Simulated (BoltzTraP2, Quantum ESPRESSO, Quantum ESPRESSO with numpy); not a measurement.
# Carriers in AlP, part 4 of 4

Aim: where do the bands of AlP have their extrema, how heavy are electrons and holes, and what Seebeck coefficient follows?

Quantum ESPRESSO 7.5; DFT LDA, scalar-relativistic, plane waves, GBRV ultrasoft pseudopotentials.

So far, gap on the ground-state mesh (eV): step 2 (a first look on a coarse mesh) 1.43; step 3 (ground state) 1.43.

The database entry behind the starting cell differs from later determinations by our own check (0.1 to 0.3 % short, probably kX units), so it need not match the best structure at ambient conditions.

## 7. Boltzmann transport at constant relaxation time

Boltzmann transport with one relaxation time: doping only moves the chemical potential, and τ drops out of the Seebeck and Hall coefficients.

This step: DFT LDA, scalar-relativistic, plane waves, GBRV ultrasoft pseudopotentials (Quantum ESPRESSO with numpy post-processing).

Numbers from this step:

```yaml
hole_density_of_states_mass_at_300_k: 2.27 m_e, all valleys
electron_density_of_states_mass_at_300_k: 0.771 m_e, all valleys; rough where light
gap_used: 1.434 eV
```

Rigid bands, constant relaxation time; rows that the mesh does not resolve are left out; x, y and z agree. Transport, by row, the first 40 of 48 rows:

```csv
T (K),"doping (cm^-3, + holes)",mu - E_VBM (eV),S x (uV/K),sigma/tau x (1/(Ω m s)),kappa_e/tau x (W/(m K s)),S² sigma/tau x (W/(m K² s)),"R_H, B along z (cm³/C)",Lorenz number (1e-8 V²/K²),conductivity mass (m_e),minority/majority carriers,mean S with tau ~ 1/DOS (uV/K)
300,-1.00e21,1.839,-28.5,6.46e19,4.70e14,5.25e10,-0.00461,2.42,0.436,1.10e-32,-11.7
300,-3.00e20,1.631,-53.1,2.21e19,1.55e14,6.22e10,-0.0181,2.33,0.383,1.10e-28,-27.8
300,-1.00e20,1.528,-98.5,8.00e18,5.17e13,7.76e10,-0.0564,2.15,0.352,1.80e-26,-63.6
300,-3.00e19,1.464,-176.2,2.51e18,1.47e13,7.79e10,-0.189,1.95,0.337,7.10e-25,-133.4
300,-1.00e19,1.426,-262.2,8.47e17,4.74e12,5.82e10,-0.567,1.87,0.333,9.50e-24,-216.3
300,-3.00e18,1.391,-362.8,2.55e17,1.40e12,3.36e10,-1.89,1.83,0.332,1.20e-22,-315.5
300,-1.00e18,1.362,-456.6,8.51e16,4.65e11,1.77e10,-5.68,1.82,0.331,1.10e-21,-408.8
300,-1.00e17,1.302,-654.6,8.51e15,4.64e10,3.65e9,-56.8,1.82,0.331,1.20e-19,-606.6
300,1.00e17,0.1746,801.2,5.35e15,2.60e10,3.43e9,55.2,1.62,0.527,1.20e-19,763.3
300,1.00e18,0.115,602.8,5.35e16,2.60e11,1.94e10,5.52,1.62,0.527,1.20e-21,565.1
300,3.00e18,0.0864,508.2,1.60e17,7.81e11,4.14e10,1.84,1.62,0.527,1.30e-22,470.7
300,1.00e19,0.0546,404.7,5.35e17,2.61e12,8.75e10,0.55,1.63,0.527,1.10e-23,368.1
300,3.00e19,0.0244,310.7,1.60e18,7.93e12,1.55e11,0.182,1.65,0.528,1.20e-24,276.4
300,1.00e20,-0.0132,209.6,5.30e18,2.75e13,2.33e11,0.0532,1.73,0.532,8.20e-26,180.3
300,3.00e20,-0.0601,125.1,1.53e19,9.00e13,2.40e11,0.0169,1.96,0.551,4.50e-27,98.6
300,1.00e21,-0.1525,63,4.66e19,3.19e14,1.85e11,0.00471,2.28,0.605,3.80e-29,41.4
600,-1.00e21,1.831,-56.9,6.42e19,9.15e14,2.08e11,-0.00456,2.37,0.439,1.00e-16,-24.9
600,-3.00e20,1.619,-102.2,2.16e19,2.84e14,2.26e11,-0.0178,2.19,0.391,2.10e-14,-59.9
600,-1.00e20,1.504,-169.3,7.67e18,9.24e13,2.20e11,-0.0554,2.01,0.368,5.90e-13,-120.8
600,-3.00e19,1.419,-261.3,2.37e18,2.70e13,1.62e11,-0.187,1.91,0.357,1.00e-11,-209.4
600,-1.00e19,1.355,-352.3,7.96e17,8.92e12,9.88e10,-0.561,1.87,0.354,1.10e-10,-299.3
600,-3.00e18,1.29,-454.8,2.40e17,2.67e12,4.95e10,-1.87,1.86,0.353,1.20e-9,-401.3
600,-1.00e18,1.233,-549.1,7.99e16,8.88e11,2.41e10,-5.62,1.85,0.353,1.10e-8,-495.5
600,-1.00e17,1.113,-747.3,7.99e15,8.88e10,4.46e9,-56.2,1.85,0.353,1.10e-6,-693.7
600,1.00e17,0.4049,881.6,4.98e15,5.14e10,3.87e9,50.8,1.72,0.566,1.10e-6,844
600,1.00e18,0.2858,683.2,4.98e16,5.14e11,2.33e10,5.08,1.72,0.566,1.10e-8,645.7
600,3.00e18,0.2289,588.6,1.49e17,1.54e12,5.18e10,1.69,1.72,0.566,1.20e-9,551.1
600,1.00e19,0.1661,485,4.98e17,5.15e12,1.17e11,0.507,1.72,0.566,1.10e-10,447.6
600,3.00e19,0.108,390.8,1.49e18,1.55e13,2.28e11,0.169,1.73,0.567,1.20e-11,353.6
600,1.00e20,0.0408,288.9,4.93e18,5.24e13,4.12e11,0.0501,1.77,0.571,9.80e-13,252.2
600,3.00e20,-0.0299,199.7,1.45e19,1.62e14,5.79e11,0.0163,1.86,0.583,8.30e-14,164.1
600,1.00e21,-0.1395,115.7,4.58e19,5.68e14,6.14e11,0.00466,2.06,0.615,3.00e-15,83.9
900,-1.00e21,1.818,-84.6,6.37e19,1.33e15,4.56e11,-0.00448,2.33,0.443,3.10e-11,-40.4
900,-3.00e20,1.595,-144.2,2.10e19,4.03e14,4.37e11,-0.0173,2.13,0.402,1.80e-9,-91.2
900,-1.00e20,1.464,-220.7,7.34e18,1.32e14,3.57e11,-0.0539,2,0.384,3.00e-8,-164.1
900,-3.00e19,1.352,-317.2,2.25e18,3.92e13,2.26e11,-0.182,1.94,0.376,4.20e-7,-258.9
900,-1.00e19,1.262,-409.7,7.54e17,1.30e13,1.26e11,-0.547,1.92,0.374,4.00e-6,-350.9
900,-3.00e18,1.167,-512.6,2.27e17,3.92e12,5.95e10,-1.83,1.92,0.373,4.60e-5,-453.6
900,-1.00e18,1.081,-606.6,7.56e16,1.37e12,2.78e10,-5.47,2.01,0.373,4.10e-4,-547.9
900,-1.00e17,0.9051,-755,8.05e15,8.08e11,4.59e9,-49.6,11.2,-,0.038,-733.5
```

Mean of the diagonal. The Seebeck coefficient by p-type doping:

```
p-type doping (cm^-3)  300 K (μV/K)  600 K (μV/K)  900 K (μV/K)
               1.0e17           801           882           814
               1.0e18           603           683           733
               3.0e18           508           589           640
               1.0e19           405           485           536
               3.0e19           311           391           442
               1.0e20           210           289           340
               3.0e20           125           200           248
               1.0e21            63           116           157
```

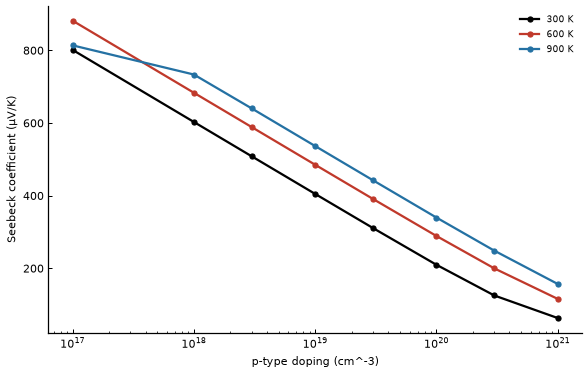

Seebeck coefficient, plotted against p-type doping.

The density of states by energy, zero at the valence-band maximum; read off at these points:

```
energy (eV)  density of states (states/eV/cell)
      -1.48                                1.62
      -1.40                                1.58
      -1.20                                1.55
      -1.00                                1.49
      -0.80                                1.53
      -0.60                               0.894
      -0.40                               0.637
      -0.20                               0.437
       0.00                               0.023
       0.20                                   0
       0.40                                   0
       0.60                                   0
       0.80                                   0
       1.00                                   0
       1.20                                   0
       1.40                                   0
       1.60                               0.095
       1.80                               0.151
       2.00                               0.256
       2.20                               0.314
       2.40                               0.498
       2.60                               0.629
       2.80                               0.821
       2.88                               0.978
```

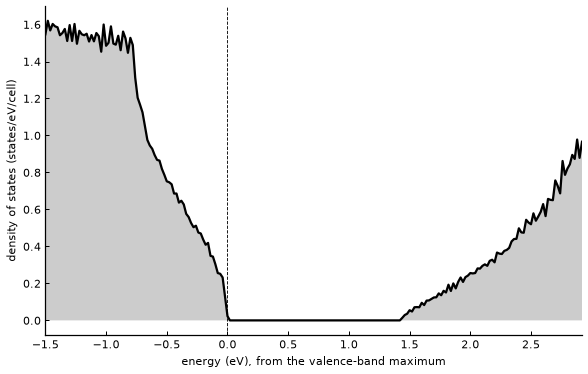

Density of states, plotted against energy.

Settings: bands on 20×20×20 points, 1607 star functions (5 a point), sums on 120×120×120; no shift of the gap.

The thermal density-of-states mass of electrons, 0.77 mₑ, agrees with 0.75 mₑ from the curvature and the valley count.

## 8. BoltzTraP2

A public code on the same bands checks the own sums.

This step: DFT LDA, scalar-relativistic, plane waves, GBRV ultrasoft pseudopotentials; rigid bands, constant relaxation time (BoltzTraP2 26.3.1).

On the command line:

```bash
> btp2 -vv -n 4 interpolate -m 5 -e -0.1 -E 0.1 x.save
> btp2 -vv -n 4 integrate interpolation.bt2 250:800:250
```

Numbers of over 12 decimals in the logs are rounded to 6 here.

The log of the run:

```text
[... loader messages cut ...]
INFO    │ successfully loaded a Quantum ESPRESSO calculation
INFO    │ Fermi energy: 0.179227
INFO    │ Number of independent second-order linear response tensors: 1
INFO    │ Nvalence (before BANDANA) = 8
INFO    │ BANDANA output
INFO    │ 1 -0.027652 0.179227 True
INFO    │ 2 0.046268 0.179227 True
INFO    │ 3 0.072896 0.179227 True
INFO    │ 4 0.231935 0.336655 True
INFO    │ 5 0.264407 0.422170 True
INFO    │ Nvalence (after BANDANA chops off low and high lying bands) = 6.0
INFO    │ there are 256 irreducible k points in the input
INFO    │ 1280 irreducible k points have been requested
INFO    │ 48 unique rotations
INFO    │ 61440 total k points in the sphere
INFO    │ 1522 irreducible k points have been generated
INFO    │ the interpolation took 0.516 s
INFO    │ about to save the results to <dir>
INFO    │ saving the results took 0.0739 s
INFO    │ successfully loaded a BT2 calculation
INFO    │ Fermi energy: 0.179227
INFO    │ sucessfully loaded interpolation.bt2
INFO    │ rebuilding the bands took 0.489 s
INFO    │ computing the DOS took 0.324 s
INFO    │ smoothing the DOS took 0.000627 s
INFO    │ Temperatures: [250. 500. 750.]
INFO    │ Fermi level from DFT: 0.179227
INFO    │ Refined Fermi level: 0.205502
INFO    │ Intrinsic chemical potential for each T: [0.20550178 0.20550178 0.20550178]
INFO    │ Chemical potentials: [-0.00556039 -0.00516477 -0.00476915 ...  0.39994799  0.40034361
INFO    │   0.40073923]
INFO    │ computing the FD moments took 0.316 s
INFO    │ trace output file: interpolation.trace
INFO    │ conductivity/seebeck output file: interpolation.condtens
INFO    │ Hall coefficient output file: interpolation.halltens
INFO    │ JSON output file: interpolation.btj
```

Wall time 5.1 s (4 threads of Arm Neoverse V2, shared host); peak memory 0.49 GiB; 5.8 s of CPU time.

Resolved: 1.6 or more steps of the interpolation mesh to the thermal or Fermi wavevector, and some 400 points in the thermal shell; interpolated between the rows of .condtens and .halltens to the stated doping; x, y and z agree. Transport, by row:

| T (K) | doping (cm^-3, + holes) | mu - E_VBM (eV) | S x (uV/K) | sigma/tau x (1/(Ω m s)) | kappa_e/tau x (W/(m K s)) | R_H xyz, B along z (cm³/C) | resolved by the mesh |
| --- | --- | --- | --- | --- | --- | --- | --- |
| 250 | -1.00e21 | 1.84 | -27.9 | 6.34e19 | 3.97e14 | -0.00481 | no |
| 250 | -3.00e20 | 1.633 | -46 | 2.20e19 | 1.30e14 | -0.0184 | no |
| 250 | -1.00e20 | 1.529 | -81.8 | 8.06e18 | 4.41e13 | -0.0562 | no |
| 250 | -3.00e19 | 1.469 | -160.1 | 2.51e18 | 1.23e13 | -0.191 | no |
| 250 | -1.00e19 | 1.433 | -240.3 | 8.33e17 | 4.13e12 | -0.582 | no |
| 250 | -1.00e18 | 1.378 | -433.1 | 8.31e16 | 3.93e11 | -5.88 | no |
| 250 | 1.00e18 | 0.0896 | 587.8 | 5.25e16 | 2.06e11 | 5.98 | no |
| 250 | 1.00e19 | 0.0391 | 389.1 | 5.28e17 | 2.09e12 | 0.593 | no |
| 250 | 3.00e19 | 0.0134 | 294 | 1.60e18 | 6.43e12 | 0.194 | no |
| 250 | 1.00e20 | -0.0195 | 190.8 | 5.34e18 | 2.34e13 | 0.0556 | no |
| 250 | 3.00e20 | -0.0631 | 111.9 | 1.53e19 | 7.77e13 | 0.017 | no |
| 250 | 1.00e21 | -0.1538 | 54.1 | 4.58e19 | 2.82e14 | 0.00458 | no |
| 500 | -1.00e21 | 1.834 | -47.1 | 6.40e19 | 7.73e14 | -0.00461 | yes |
| 500 | -3.00e20 | 1.624 | -87.6 | 2.17e19 | 2.43e14 | -0.018 | no |
| 500 | -1.00e20 | 1.513 | -147.6 | 7.76e18 | 7.92e13 | -0.0559 | no |
| 500 | -3.00e19 | 1.436 | -237.5 | 2.40e18 | 2.28e13 | -0.188 | yes |
| 500 | -1.00e19 | 1.38 | -327.8 | 8.06e17 | 7.48e12 | -0.568 | yes |
| 500 | -1.00e18 | 1.277 | -524.2 | 8.08e16 | 7.42e11 | -5.69 | yes |
| 500 | 1.00e18 | 0.2263 | 662.1 | 5.06e16 | 4.26e11 | 5.29 | yes |
| 500 | 1.00e19 | 0.1264 | 464 | 5.06e17 | 4.28e12 | 0.527 | yes |
| 500 | 3.00e19 | 0.0776 | 369.8 | 1.52e18 | 1.29e13 | 0.175 | yes |
| 500 | 1.00e20 | 0.0204 | 267.8 | 5.02e18 | 4.41e13 | 0.0517 | yes |
| 500 | 3.00e20 | -0.0421 | 179.5 | 1.48e19 | 1.38e14 | 0.0167 | yes |
| 500 | 1.00e21 | -0.1449 | 99.9 | 4.63e19 | 4.89e14 | 0.00467 | yes |
| 750 | -1.00e21 | 1.825 | -70.7 | 6.38e19 | 1.13e15 | -0.00454 | yes |
| 750 | -3.00e20 | 1.608 | -124.3 | 2.13e19 | 3.43e14 | -0.0175 | yes |
| 750 | -1.00e20 | 1.485 | -196.4 | 7.48e18 | 1.12e14 | -0.0548 | yes |
| 750 | -3.00e19 | 1.387 | -291.1 | 2.30e18 | 3.31e13 | -0.185 | yes |
| 750 | -1.00e19 | 1.31 | -383.1 | 7.70e17 | 1.09e13 | -0.557 | yes |
| 750 | -1.00e18 | 1.158 | -580.3 | 7.72e16 | 1.09e12 | -5.58 | yes |
| 750 | 1.00e18 | 0.3793 | 711.7 | 4.84e16 | 6.28e11 | 5 | yes |
| 750 | 1.00e19 | 0.2299 | 513.5 | 4.84e17 | 6.32e12 | 0.5 | yes |
| 750 | 3.00e19 | 0.1576 | 419.2 | 1.45e18 | 1.90e13 | 0.166 | yes |
| 750 | 1.00e20 | 0.0754 | 316.9 | 4.81e18 | 6.40e13 | 0.0495 | yes |
| 750 | 3.00e20 | -0.0082 | 226.4 | 1.42e19 | 1.96e14 | 0.0162 | yes |
| 750 | 1.00e21 | -0.1288 | 137.4 | 4.54e19 | 6.83e14 | 0.00463 | yes |

## 9. Outcome

- gap: 1.434 eV, indirect
- valence-band maximum: Γ
- conduction-band minimum: X
- electron masses (mₑ): 0.246, 0.246, 0.783
- electron valleys: 3
- hole masses along [100], from the top branch down (mₑ): 0.533, 0.533, 0.193
- hole masses along [111], from the top branch down (mₑ): 1.37, 1.37, 0.134
- Seebeck coefficient at 300 K, n-type 1e19 cm⁻³ (x, y, z): -262, -262, -262 µV/K
- Seebeck coefficient at 300 K, p-type 1e19 cm⁻³ (x, y, z): 405, 405, 405 µV/K

**Reading.** AlP has an indirect gap of 1.43 eV at this level, from Γ to X, with conductivity masses of 0.32 mₑ (from the curvature) for electrons and 0.53 mₑ (thermal average) for holes. The conduction valley is strongly anisotropic: its heaviest mass is 3.2 times its lightest. The valence top is 3-fold degenerate, so holes have several branches whose masses depend on direction. At 1e20 cm⁻³ and 300 K the power factor over τ is larger for holes, by a factor of 3.0; equal relaxation times are assumed, which favours heavy bands. Between 1e17 and 1e18 cm⁻³ the Seebeck coefficient of holes falls by 198 µV/K, the (k/e) ln 10 = 198 µV/K a decade of a non-degenerate gas. Semilocal functionals usually give gaps that are too small, and light masses that are too light along with them. Without spin–orbit coupling the valence top is threefold; the coupling would split off one band and change the heavy-hole masses.

[Launcher and loader lines and one remark on files are left out of these logs.]

[Logs are printed without paths, hosts, clocks, repeated set-up lines and the standing remarks that a program may print on its own settings, such as how far it seeks lower states.]

[Hosts, paths, dates, database ids (printed as entryN), source tags and the programs' standing remarks are cut or masked in the printed files.]
